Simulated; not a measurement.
# AlSiH3 (triplet): PBE, r2SCAN, PBE0, B3LYP, wB97M-V, B2PLYP over vertical spin and charge gaps, cc-pVTZ

How well do these functionals follow the top wave-function level for AlSiH3 (triplet) over vertical spin and charge gaps?

The runs use an electronic-structure code, Gaussian basis; cc-pVTZ, all electrons in the functionals, frozen cores in the correlation of double hybrids and RPA.

The runs, in order: PBE, r2SCAN, PBE0, B3LYP, wB97M-V, B2PLYP, at charge 0, triplet; charge 0, singlet; charge 0, quintet; charge 1, doublet; charge 1, quartet.

9 further runs of the same task are left out: 5 for a known fault of the program, 4 set aside as unsound or not needed.

**1. What is computed**

The geometry is a PBE0/def2-TZVP stationary point (not a proven minimum).

5 atoms, charge 0, spin multiplicity 3.

Atoms are counted from 1 here; the program's logs count them from 0.

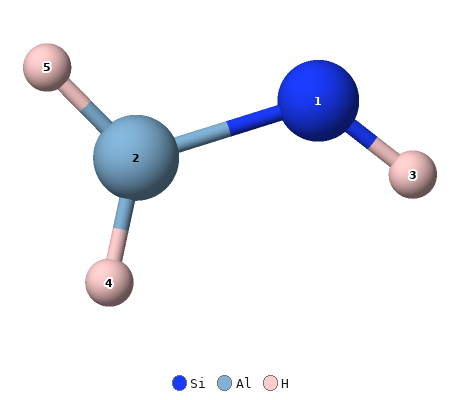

The structure; silicon blue, aluminium light blue, hydrogen pink; atoms are numbered from 1 in the order of the file.

No dispersion term is added; wB97M-V holds VV10 nonlocal correlation. B3LYP takes the VWN-RPA correlation.

The geometry shown and the zero of energy belong to the point charge 0, triplet. The yardstick, UCCSDT(Q), and other wave-function levels (R restricted, U unrestricted, valence and pair active spaces) come from earlier runs.

**2. PBE, charge 0, triplet**

The input, in.yaml:

```yaml
crystal:
  periodic: [false, false, false]
  atoms:
    - {symbol: Si, position_ang: [0.000000, -0.088069, 1.200716]}
    - {symbol: Al, position_ang: [0.000000, 0.045214, -1.184371]}
    - {symbol: H, position_ang: [0.000000, 1.090439, 2.125646]}
    - {symbol: H, position_ang: [0.000000, 1.468638, -1.885604]}
    - {symbol: H, position_ang: [0.000000, -1.315430, -1.992670]}
basis:
  gaussian: {orbitals: cc-pVTZ}
magnetization: {spin_polarized: true, initial_magnetization: 2}
hamiltonian: {xc: {name: PBE}}
output: {orbitals: {seedname: orbitals}}
```

Launch:

```
> dft run in.yaml --threads 2 --pin off --events-out ev --progress --plain --max-ram 16896MiB --backend cuda --devices 0, --max-vram 18GiB
```

The program printed (excerpt; [...] marks lines left out):

```text
Functional definition: PBE
  name "PBE"
  cite "Perdew, Burke & Ernzerhof, Phys. Rev. Lett. 77, 3865 (1996) doi:10.1103/PhysRevLett.77.3865"
  parent pbe
[...]
728 factors; their error is unknown
[...]
mean field -14513.20866701 eV, -533.3505811065 hartree, gradient 2.7e-5 eV, S^2 2.005606; 0 other end points of the search recorded, 0 dependent functions left out
reference -14513.20870970 eV, -533.3505826754 hartree; 16, 14 occupied and 94, 96 virtual orbitals, 728 factors
Total energy: -14513.20870970 eV, -533.3505826754 hartree
```

It took 1.6 s on 1 × H100 (card shared with other runs) with 2 threads of AMD EPYC 7R13, shared host; peak host memory 0.79 GiB.

From the report: ⟨S²⟩ of the determinant 2.006 (pure triplet: 2.00).

**3. PBE, charge 0, singlet**

in.yaml: that of step 2 with these lines changed.

```diff
@@ -10,3 +10,3 @@
   gaussian: {orbitals: cc-pVTZ}
-magnetization: {spin_polarized: true, initial_magnetization: 2}
+magnetization: {spin_polarized: true, initial_magnetization: 0}
 hamiltonian: {xc: {name: PBE}}
```

Launch:

```
> dft run in.yaml --threads 1 --pin off --events-out ev --progress --plain --max-ram 2816MiB --backend cpu
```

The program printed (excerpt; [...] marks lines left out):

```text
Functional definition: PBE
  name "PBE"
  cite "Perdew, Burke & Ernzerhof, Phys. Rev. Lett. 77, 3865 (1996) doi:10.1103/PhysRevLett.77.3865"
  parent pbe
[...]
728 factors; their error is unknown
[...]
mean field -14512.98236210 eV, -533.3422645545 hartree, gradient 7.8e-6 eV, S^2 0.983614; 12 other end points of the search recorded, 0 dependent functions left out
reference -14512.98240331 eV, -533.3422660688 hartree; 15, 15 occupied and 95, 95 virtual orbitals, 728 factors
Total energy: -14512.98240331 eV, -533.3422660688 hartree
```

It took 19 s on 1 thread of AMD EPYC 7R13, shared host; peak memory 0.27 GiB.

From the report: ⟨S²⟩ of the determinant 0.984 (pure singlet: 0.00). The determinant is far from a pure spin state, so its energy mixes those of several spin states (harmless only where they are near-degenerate, as at dissociation).

From charge 0, triplet: +0.226 eV.

**4. PBE, charge 0, quintet**

in.yaml: that of step 3 with these lines changed.

```diff
@@ -10,3 +10,3 @@
   gaussian: {orbitals: cc-pVTZ}
-magnetization: {spin_polarized: true, initial_magnetization: 0}
+magnetization: {spin_polarized: true, initial_magnetization: 4}
 hamiltonian: {xc: {name: PBE}}
```

Launch:

```
> dft run in.yaml --threads 2 --pin off --events-out ev --progress --plain --max-ram 16896MiB --backend cuda --devices 0, --max-vram 18GiB
```

The program printed (excerpt; [...] marks lines left out):

```text
Functional definition: PBE
  name "PBE"
  cite "Perdew, Burke & Ernzerhof, Phys. Rev. Lett. 77, 3865 (1996) doi:10.1103/PhysRevLett.77.3865"
  parent pbe
[...]
728 factors; their error is unknown
[...]
mean field -14508.40049327 eV, -533.1738839806 hartree, gradient 1.9e-5 eV, S^2 6.007455; 8 other end points of the search recorded, 0 dependent functions left out
reference -14508.40053968 eV, -533.1738856860 hartree; 17, 13 occupied and 93, 97 virtual orbitals, 728 factors
Total energy: -14508.40053968 eV, -533.1738856860 hartree
```

It took 3.5 s on 1 × H100 (card shared with other runs) with 2 threads of AMD EPYC 7R13, shared host; peak host memory 0.8 GiB.

From the report: ⟨S²⟩ of the determinant 6.007 (pure quintet: 6.00).

From charge 0, triplet: +4.808 eV.

**5. PBE, charge 1, doublet**

in.yaml: that of step 4 with these lines changed.

```diff
@@ -10,3 +10,4 @@
   gaussian: {orbitals: cc-pVTZ}
-magnetization: {spin_polarized: true, initial_magnetization: 4}
+total_charge: 1
+magnetization: {spin_polarized: true, initial_magnetization: 1}
 hamiltonian: {xc: {name: PBE}}
```

Same command.

The program printed (excerpt; [...] marks lines left out):

```text
Functional definition: PBE
  name "PBE"
  cite "Perdew, Burke & Ernzerhof, Phys. Rev. Lett. 77, 3865 (1996) doi:10.1103/PhysRevLett.77.3865"
  parent pbe
[...]
728 factors; their error is unknown
[...]
mean field -14504.98047019 eV, -533.0482004506 hartree, gradient 1.2e-5 eV, S^2 0.754007; 10 other end points of the search recorded, 0 dependent functions left out
reference -14504.98051443 eV, -533.0482020764 hartree; 15, 14 occupied and 95, 96 virtual orbitals, 728 factors
Total energy: -14504.98051443 eV, -533.0482020764 hartree
```

It took 11 s on 1 × H100 (card shared with other runs) with 2 threads of AMD EPYC 7R13, shared host; peak host memory 0.8 GiB.

From the report: ⟨S²⟩ of the determinant 0.754 (pure doublet: 0.75).

From charge 0, triplet: +8.228 eV.

**6. PBE, charge 1, quartet**

in.yaml: that of step 5 with these lines changed.

```diff
@@ -11,3 +11,3 @@
 total_charge: 1
-magnetization: {spin_polarized: true, initial_magnetization: 1}
+magnetization: {spin_polarized: true, initial_magnetization: 3}
 hamiltonian: {xc: {name: PBE}}
```

Launched as before.

The program printed (excerpt; [...] marks lines left out):

```text
Functional definition: PBE
  name "PBE"
  cite "Perdew, Burke & Ernzerhof, Phys. Rev. Lett. 77, 3865 (1996) doi:10.1103/PhysRevLett.77.3865"
  parent pbe
[...]
728 factors; their error is unknown
[...]
mean field -14503.04258055 eV, -532.9769843197 hartree, gradient 1.1e-5 eV, S^2 3.753938; 3 other end points of the search recorded, 0 dependent functions left out
reference -14503.04262541 eV, -532.9769859686 hartree; 16, 13 occupied and 94, 97 virtual orbitals, 728 factors
Total energy: -14503.04262541 eV, -532.9769859686 hartree
```

It took 1.9 s on 1 × H100 (card shared with other runs) with 2 threads of AMD EPYC 7R13, shared host; peak host memory 0.8 GiB.

From the report: ⟨S²⟩ of the determinant 3.754 (pure quartet: 3.75).

From charge 0, triplet: +10.166 eV.

**7. r2SCAN, charge 0, triplet**

in.yaml: that of step 6 with these lines changed.

```diff
@@ -10,5 +10,4 @@
   gaussian: {orbitals: cc-pVTZ}
-total_charge: 1
-magnetization: {spin_polarized: true, initial_magnetization: 3}
-hamiltonian: {xc: {name: PBE}}
-output: {orbitals: {seedname: orbitals}}
+magnetization: {spin_polarized: true, initial_magnetization: 2}
+hamiltonian: {xc: {name: r2SCAN}}
+output: {forces: true}
```

The command is unchanged.

The program printed:

```text
Functional definition: r2SCAN
  name "r2SCAN"
  cite "Furness, Kaplan, Ning, Perdew & Sun, J. Phys. Chem. Lett. 11, 8208 (2020) doi:10.1021/acs.jpclett.0c02405"
  cite "Furness, Kaplan, Ning, Perdew & Sun, J. Phys. Chem. Lett. 11, 9248 (2020) doi:10.1021/acs.jpclett.0c03077"
  parent r2scan
  parameter k0 = 0.174
  parameter k1 = 0.065
  parameter a1 = 4.9479
  exchange = r2scan_x(k0 = k0, k1 = k1, a1 = a1)
  correlation = r2scan_c
728 factors; their error is unknown
mean field evaluation 1: about -14518.9020 eV, gradient 1.0e1 eV
mean field evaluation 2: about -14519.5329 eV, gradient 4.9e0 eV
mean field evaluation 4: about -14519.7779 eV, gradient 5.2e-1 eV
mean field evaluation 8: about -14519.7533 eV, gradient 1.1e-1 eV
mean field evaluation 16: about -14519.7534 eV, gradient 4.9e-5 eV
mean field -14519.75338692 eV, -533.5910951271 hartree, gradient 4.9e-5 eV, S^2 2.011814; 0 other end points of the search recorded, 0 dependent functions left out
the calculation of the forces begins
reference -14519.75340335 eV, -533.5910957307 hartree; 16, 14 occupied and 94, 96 virtual orbitals, 728 factors
Total energy: -14519.75340335 eV, -533.5910957307 hartree
Atom 0 at     0.000000    -0.088069     1.200716 Å, force     0.000000    -0.009720     0.013997 eV/Å
Atom 1 at     0.000000     0.045214    -1.184371 Å, force     0.000000    -0.024329     0.000008 eV/Å
Atom 2 at     0.000000     1.090439     2.125646 Å, force    -0.000000     0.019346     0.020581 eV/Å
Atom 3 at     0.000000     1.468638    -1.885604 Å, force     0.000000     0.021105    -0.012742 eV/Å
Atom 4 at     0.000000    -1.315430    -1.992670 Å, force    -0.000000    -0.006402    -0.021844 eV/Å
Dipole moment:    -0.000000     0.005047     0.034267 e Å
```

Wall time 3.2 s (1 × H100 (card shared with other runs) with 2 threads of AMD EPYC 7R13, shared host); peak host memory 0.82 GiB.

From the report: ⟨S²⟩ of the determinant 2.012 (pure triplet: 2.00).

**8. r2SCAN, charge 0, singlet**

in.yaml: that of step 7 with these lines changed.

```diff
@@ -10,4 +10,3 @@
   gaussian: {orbitals: cc-pVTZ}
-magnetization: {spin_polarized: true, initial_magnetization: 2}
+magnetization: {spin_polarized: true, initial_magnetization: 0}
 hamiltonian: {xc: {name: r2SCAN}}
-output: {forces: true}
```

Launch:

```
> dft run in.yaml --threads 1 --pin off --events-out ev --progress --plain --max-ram 2816MiB --backend cpu
```

The program printed (excerpt; [...] marks lines left out):

```text
Functional definition: r2SCAN
  name "r2SCAN"
  cite "Furness, Kaplan, Ning, Perdew & Sun, J. Phys. Chem. Lett. 11, 8208 (2020) doi:10.1021/acs.jpclett.0c02405"
  cite "Furness, Kaplan, Ning, Perdew & Sun, J. Phys. Chem. Lett. 11, 9248 (2020) doi:10.1021/acs.jpclett.0c03077"
  parent r2scan
[...]
728 factors; their error is unknown
[...]
mean field -14519.55255277 eV, -533.5837146080 hartree, gradient 2.0e-6 eV, S^2 1.004805; 11 other end points of the search recorded, 0 dependent functions left out
reference -14519.55256880 eV, -533.5837151971 hartree; 15, 15 occupied and 95, 95 virtual orbitals, 728 factors
Total energy: -14519.55256880 eV, -533.5837151971 hartree
```

It took 40 s on 1 thread of AMD EPYC 7R13, shared host; peak memory 0.3 GiB.

From the report: ⟨S²⟩ of the determinant 1.005 (pure singlet: 0.00). The determinant is far from a pure spin state, so its energy mixes those of several spin states (harmless only where they are near-degenerate, as at dissociation).

From charge 0, triplet: +0.201 eV.

**9. r2SCAN, charge 0, quintet**

in.yaml: that of step 8 with these lines changed.

```diff
@@ -10,3 +10,4 @@
   gaussian: {orbitals: cc-pVTZ}
-magnetization: {spin_polarized: true, initial_magnetization: 0}
+magnetization: {spin_polarized: true, initial_magnetization: 4}
 hamiltonian: {xc: {name: r2SCAN}}
+output: {forces: true}
```

Launch:

```
> dft run in.yaml --threads 2 --pin off --events-out ev --progress --plain --max-ram 16896MiB --backend cuda --devices 0, --max-vram 18GiB
```

The program printed:

```text
Functional definition: r2SCAN
  name "r2SCAN"
  cite "Furness, Kaplan, Ning, Perdew & Sun, J. Phys. Chem. Lett. 11, 8208 (2020) doi:10.1021/acs.jpclett.0c02405"
  cite "Furness, Kaplan, Ning, Perdew & Sun, J. Phys. Chem. Lett. 11, 9248 (2020) doi:10.1021/acs.jpclett.0c03077"
  parent r2scan
  parameter k0 = 0.174
  parameter k1 = 0.065
  parameter a1 = 4.9479
  exchange = r2scan_x(k0 = k0, k1 = k1, a1 = a1)
  correlation = r2scan_c
728 factors; their error is unknown
mean field evaluation 1: about -14513.7988 eV, gradient 9.9e0 eV
mean field evaluation 2: about -14510.1785 eV, gradient 1.9e1 eV
mean field evaluation 4: about -14513.7723 eV, gradient 8.6e0 eV
mean field evaluation 8: about -14514.9172 eV, gradient 1.2e0 eV
mean field evaluation 16: about -14514.9108 eV, gradient 7.2e-2 eV
mean field evaluation 32: about -14514.9109 eV, gradient 1.3e-5 eV
mean field evaluation 64: about -14513.9916 eV, gradient 1.3e-2 eV
mean field evaluation 96: about -14511.1308 eV, gradient 1.1e1 eV
mean field -14514.91090046 eV, -533.4131370320 hartree, gradient 1.7e-6 eV, S^2 6.020511; 8 other end points of the search recorded, 0 dependent functions left out
the calculation of the forces begins
reference -14514.91091774 eV, -533.4131376671 hartree; 17, 13 occupied and 93, 97 virtual orbitals, 728 factors
Total energy: -14514.91091774 eV, -533.4131376671 hartree
Atom 0 at     0.000000    -0.088069     1.200716 Å, force     0.000000    -1.230255     1.579401 eV/Å
Atom 1 at     0.000000     0.045214    -1.184371 Å, force     0.000000     2.114572    -1.183301 eV/Å
Atom 2 at     0.000000     1.090439     2.125646 Å, force    -0.000000     0.364606    -0.283488 eV/Å
Atom 3 at     0.000000     1.468638    -1.885604 Å, force    -0.000000    -0.130382    -0.135871 eV/Å
Atom 4 at     0.000000    -1.315430    -1.992670 Å, force    -0.000000    -1.118542     0.023259 eV/Å
Dipole moment:    -0.000000    -0.177311     0.327335 e Å
```

Run time: 12 s. Hardware: 1 × H100 (card shared with other runs) with 2 threads of AMD EPYC 7R13, shared host; peak host memory 0.83 GiB.

From the report: ⟨S²⟩ of the determinant 6.021 (pure quintet: 6.00).

From charge 0, triplet: +4.842 eV.

**10. r2SCAN, charge 1, doublet**

in.yaml: that of step 9 with these lines changed.

```diff
@@ -10,4 +10,4 @@
   gaussian: {orbitals: cc-pVTZ}
-magnetization: {spin_polarized: true, initial_magnetization: 4}
+total_charge: 1
+magnetization: {spin_polarized: true, initial_magnetization: 1}
 hamiltonian: {xc: {name: r2SCAN}}
-output: {forces: true}
```

Same command.

The program printed (excerpt; [...] marks lines left out):

```text
Functional definition: r2SCAN
  name "r2SCAN"
  cite "Furness, Kaplan, Ning, Perdew & Sun, J. Phys. Chem. Lett. 11, 8208 (2020) doi:10.1021/acs.jpclett.0c02405"
  cite "Furness, Kaplan, Ning, Perdew & Sun, J. Phys. Chem. Lett. 11, 9248 (2020) doi:10.1021/acs.jpclett.0c03077"
  parent r2scan
[...]
728 factors; their error is unknown
[...]
mean field -14511.36554580 eV, -533.2828476511 hartree, gradient 1.5e-5 eV, S^2 0.758634; 6 other end points of the search recorded, 0 dependent functions left out
reference -14511.36556246 eV, -533.2828482635 hartree; 15, 14 occupied and 95, 96 virtual orbitals, 728 factors
Total energy: -14511.36556246 eV, -533.2828482635 hartree
```

It took 2.9 s on 1 × H100 (card shared with other runs) with 2 threads of AMD EPYC 7R13, shared host; peak host memory 0.83 GiB.

From the report: ⟨S²⟩ of the determinant 0.759 (pure doublet: 0.75).

From charge 0, triplet: +8.388 eV.

**11. r2SCAN, charge 1, quartet**

in.yaml: that of step 10 with these lines changed.

```diff
@@ -11,3 +11,3 @@
 total_charge: 1
-magnetization: {spin_polarized: true, initial_magnetization: 1}
+magnetization: {spin_polarized: true, initial_magnetization: 3}
 hamiltonian: {xc: {name: r2SCAN}}
```

Same command.

The program printed (excerpt; [...] marks lines left out):

```text
Functional definition: r2SCAN
  name "r2SCAN"
  cite "Furness, Kaplan, Ning, Perdew & Sun, J. Phys. Chem. Lett. 11, 8208 (2020) doi:10.1021/acs.jpclett.0c02405"
  cite "Furness, Kaplan, Ning, Perdew & Sun, J. Phys. Chem. Lett. 11, 9248 (2020) doi:10.1021/acs.jpclett.0c03077"
  parent r2scan
[...]
728 factors; their error is unknown
[...]
mean field -14509.51696639 eV, -533.2149136108 hartree, gradient 4.0e-6 eV, S^2 3.761501; 3 other end points of the search recorded, 0 dependent functions left out
reference -14509.51698340 eV, -533.2149142362 hartree; 16, 13 occupied and 94, 97 virtual orbitals, 728 factors
Total energy: -14509.51698340 eV, -533.2149142362 hartree
```

Wall time 3.6 s (1 × H100 (card shared with other runs) with 2 threads of AMD EPYC 7R13, shared host); peak host memory 0.82 GiB.

From the report: ⟨S²⟩ of the determinant 3.762 (pure quartet: 3.75).

From charge 0, triplet: +10.236 eV.

**12. PBE0, charge 0, triplet**

in.yaml: that of step 11 with these lines changed.

```diff
@@ -10,4 +10,4 @@
   gaussian: {orbitals: cc-pVTZ}
-total_charge: 1
-magnetization: {spin_polarized: true, initial_magnetization: 3}
-hamiltonian: {xc: {name: r2SCAN}}
+magnetization: {spin_polarized: true, initial_magnetization: 2}
+hamiltonian: {xc: {name: PBE0}}
+output: {forces: true, orbitals: {seedname: orbitals}}
```

The command is unchanged.

The program printed (excerpt; [...] marks lines left out):

```text
Functional definition: PBE0
  name "PBE0"
  cite "Adamo & Barone, J. Chem. Phys. 110, 6158 (1999) doi:10.1063/1.478522"
  cite "Perdew, Burke & Ernzerhof, Phys. Rev. Lett. 77, 3865 (1996) doi:10.1103/PhysRevLett.77.3865"
  parent pbe
[...]
749 factors; their error is unknown
[...]
mean field -14514.71650239 eV, -533.4059930345 hartree, gradient 4.0e-5 eV, S^2 2.007516; 0 other end points of the search recorded, 0 dependent functions left out
[...]
Atom 1 at     0.000000     0.045214    -1.184371 Å, force     0.000000    -0.008275     0.001894 eV/Å
Atom 2 at     0.000000     1.090439     2.125646 Å, force    -0.000000     0.031977     0.032624 eV/Å
Atom 3 at     0.000000     1.468638    -1.885604 Å, force    -0.000000     0.036648    -0.013999 eV/Å
Atom 4 at     0.000000    -1.315430    -1.992670 Å, force    -0.000000    -0.032049    -0.017631 eV/Å
Dipole moment:    -0.000000     0.006578     0.027890 e Å
```

Run time: 3.2 s. Hardware: 1 × H100 (card shared with other runs) with 2 threads of AMD EPYC 7R13, shared host; peak host memory 0.82 GiB.

From the report: ⟨S²⟩ of the determinant 2.008 (pure triplet: 2.00).

**13. PBE0, charge 0, singlet**

in.yaml: that of step 12 with these lines changed.

```diff
@@ -10,4 +10,4 @@
   gaussian: {orbitals: cc-pVTZ}
-magnetization: {spin_polarized: true, initial_magnetization: 2}
+magnetization: {spin_polarized: true, initial_magnetization: 0}
 hamiltonian: {xc: {name: PBE0}}
-output: {forces: true, orbitals: {seedname: orbitals}}
+output: {orbitals: {seedname: orbitals}}
```

Launch:

```
> dft run in.yaml --threads 1 --pin off --events-out ev --progress --plain --max-ram 2816MiB --backend cpu
```

The program printed (excerpt; [...] marks lines left out):

```text
Functional definition: PBE0
  name "PBE0"
  cite "Adamo & Barone, J. Chem. Phys. 110, 6158 (1999) doi:10.1063/1.478522"
  cite "Perdew, Burke & Ernzerhof, Phys. Rev. Lett. 77, 3865 (1996) doi:10.1103/PhysRevLett.77.3865"
  parent pbe
[...]
749 factors; their error is unknown
[...]
mean field -14514.48557857 eV, -533.3975067406 hartree, gradient 4.5e-6 eV, S^2 0.978102; 7 other end points of the search recorded, 0 dependent functions left out
reference -14514.48560973 eV, -533.3975078857 hartree; 15, 15 occupied and 95, 95 virtual orbitals, 749 factors
Total energy: -14514.48560973 eV, -533.3975078857 hartree
```

Wall time 15 s (1 thread of AMD EPYC 7R13, shared host); peak memory 0.33 GiB.

From the report: ⟨S²⟩ of the determinant 0.978 (pure singlet: 0.00). The determinant is far from a pure spin state, so its energy mixes those of several spin states (harmless only where they are near-degenerate, as at dissociation).

From charge 0, triplet: +0.231 eV.

**14. PBE0, charge 0, quintet**

in.yaml: that of step 13 with these lines changed.

```diff
@@ -10,4 +10,4 @@
   gaussian: {orbitals: cc-pVTZ}
-magnetization: {spin_polarized: true, initial_magnetization: 0}
+magnetization: {spin_polarized: true, initial_magnetization: 4}
 hamiltonian: {xc: {name: PBE0}}
-output: {orbitals: {seedname: orbitals}}
+output: {forces: true, orbitals: {seedname: orbitals}}
```

Launch:

```
> dft run in.yaml --threads 2 --pin off --events-out ev --progress --plain --max-ram 16896MiB --backend cuda --devices 0, --max-vram 18GiB
```

The program printed (excerpt; [...] marks lines left out):

```text
Functional definition: PBE0
  name "PBE0"
  cite "Adamo & Barone, J. Chem. Phys. 110, 6158 (1999) doi:10.1063/1.478522"
  cite "Perdew, Burke & Ernzerhof, Phys. Rev. Lett. 77, 3865 (1996) doi:10.1103/PhysRevLett.77.3865"
  parent pbe
[...]
749 factors; their error is unknown
[...]
mean field -14509.67484904 eV, -533.2207156912 hartree, gradient 9.6e-6 eV, S^2 6.013493; 4 other end points of the search recorded, 0 dependent functions left out
[...]
Atom 1 at     0.000000     0.045214    -1.184371 Å, force     0.000000     2.029793    -1.593383 eV/Å
Atom 2 at     0.000000     1.090439     2.125646 Å, force    -0.000000     0.366714    -0.284468 eV/Å
Atom 3 at     0.000000     1.468638    -1.885604 Å, force    -0.000000    -0.077044     0.056175 eV/Å
Atom 4 at     0.000000    -1.315430    -1.992670 Å, force    -0.000000    -1.120957     0.182869 eV/Å
Dipole moment:    -0.000000    -0.156640     0.428422 e Å
```

Run time: 6.5 s. Hardware: 1 × H100 (card shared with other runs) with 2 threads of AMD EPYC 7R13, shared host; peak host memory 0.82 GiB.

From the report: ⟨S²⟩ of the determinant 6.013 (pure quintet: 6.00).

From charge 0, triplet: +5.042 eV.

(Part 1 of 3 ends here.)
